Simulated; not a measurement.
# SrO: thermal expansion from first principles

SrO in the cubic space group Fm3̄m; a = 5.160 Å. Computed with r²SCAN phonons in the quasi-harmonic approximation.

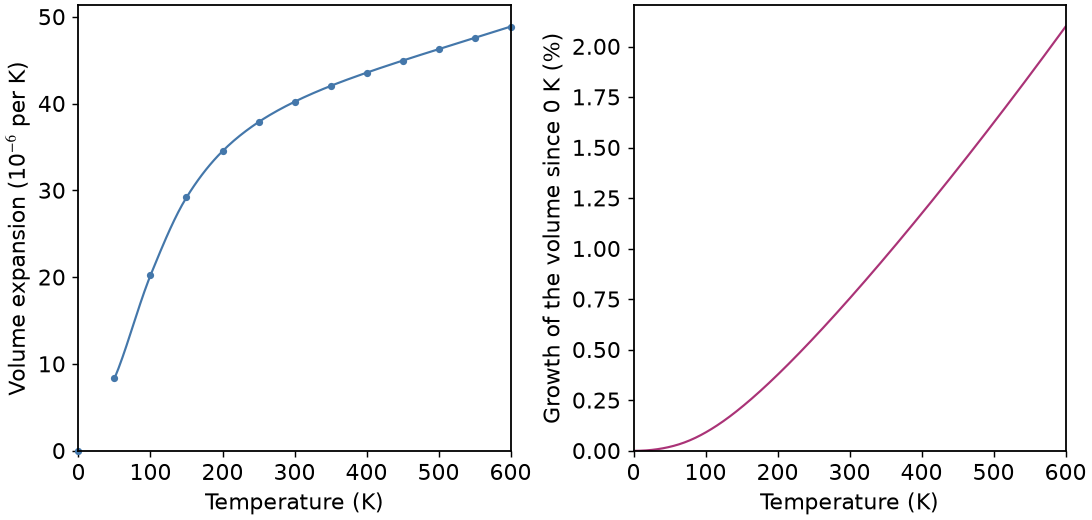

At 300 K the volume grows by 40.2 × 10⁻⁶ per kelvin, which is 13.4 × 10⁻⁶ for a length. From 0 to 600 K the volume grows by 2.10 % in all. The quasi-harmonic approximation behind this lets the phonons depend on the volume and on nothing else, which fails near melting.

Wall times in the study that this comes from, which may hold more runs than are used here (unnamed code, r2SCAN, SrO, 2 atoms), all on 4 threads of Arm Neoverse V1, shared host:

| run | k-mesh | cutoff | q-mesh | runs | wall time |
| --- | --- | --- | --- | --- | --- |
| SCF | 6×6×6 | 500 eV | – | 1 | 1.2 s |
| cell relaxation | 8×8×8 | 500 eV | – | 2 | 3.1 to 3.2 s each |
| DFPT phonons and thermal expansion | 8×8×8 | 580 eV | 4×4×4 | 1 | 42 min |
